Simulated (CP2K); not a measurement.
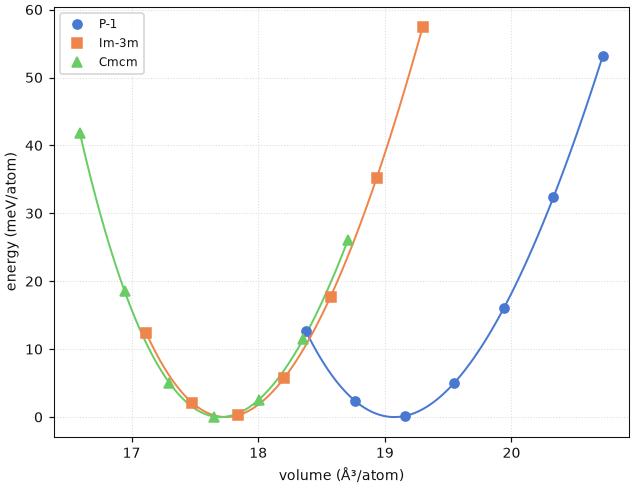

The figure shows the energy against volume, with one curve for each structure, for Au. Each energy curve has its own zero, so the curves don't rank the structures.

How it was computed, with CP2K 2026.2: DFT in Gaussian orbitals with a plane-wave density, no spin polarisation; energies at scaled volumes of the given cell, shape and fractions fixed, counted from the fit's minimum, third-order Birch-Murnaghan fit. Level: PBEsol.

```json
{"setting": "occupations", "value": "Fermi–Dirac"}
{"setting": "potentials", "value": "GTH PBE with UZH TZVP basis"}
{"setting": "density cutoff", "value": "6803 eV"}
```

Settings that differ: P-1: k mesh 10×10×6, smearing width 0.05 eV; Im-3m: k mesh 11×11×11, smearing width 0.1 eV; Cmcm: k mesh 11×11×6, smearing width 0.05 eV.

Order the curves by fitted equilibrium volume, smallest first.

Answer. Cmcm 17.703, Im-3m 17.745, P-1 19.075 Å³/atom.

Note: spin-orbit coupling left out, heavy elements; shape and atomic fractions are frozen while scaling, which makes layered, chain and framework solids too stiff.

Time and hardware: 3 timed runs behind this (PBEsol equation of state) needed 14 to 17 min of wall time each, on one thread of Arm Neoverse N1 or Arm Neoverse V1. The hosts were shared, so the times are rough.
